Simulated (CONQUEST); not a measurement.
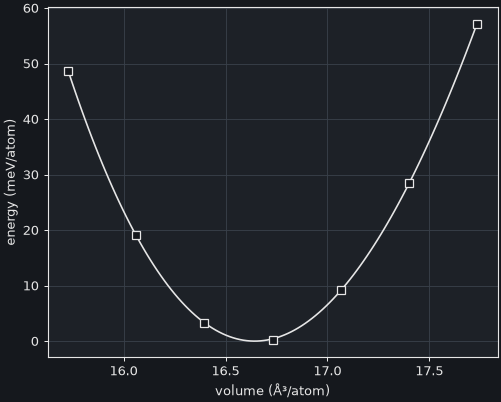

Plotted: energy against volume.

Method: DFT in numerical atomic orbitals with pseudopotentials, no spin polarisation; energies at scaled volumes of the given cell, shape and fractions fixed, counted from the fit's minimum, third-order Birch-Murnaghan fit (CONQUEST 1.3). Level: PBE.

Question: For which of these solids was it computed?
A. CaO, Fm-3m (No. 225)
B. W, Fm-3m (No. 225)
C. SiS₂, I-42d (No. 122)
D. NaMgF₃, Pm-3m (No. 221)

Answer: B, W: energy from 0.19 meV/atom to 57.20 meV/atom, V0 16.64 Å³/atom, B0 284 GPa. The others give: CaO, energy from −0.11 meV/atom to 32.10 meV/atom, V0 14.14 Å³/atom, B0 107 GPa; SiS₂, energy from 0.04 meV/atom to 54.92 meV/atom, V0 23.15 Å³/atom, B0 73.8 GPa; NaMgF₃, energy from 0.13 meV/atom to 15.12 meV/atom, V0 12.46 Å³/atom, B0 71.6 GPa.

For SiS₂, limits of the calculation: shape and atomic fractions are frozen while scaling, which makes layered, chain and framework solids too stiff.

Time and hardware: 4 timed runs behind this (PBE equation of state) needed 7.3 to 26 min of wall time each, on one thread of various Intel Xeon processors. The hosts were shared with other jobs.
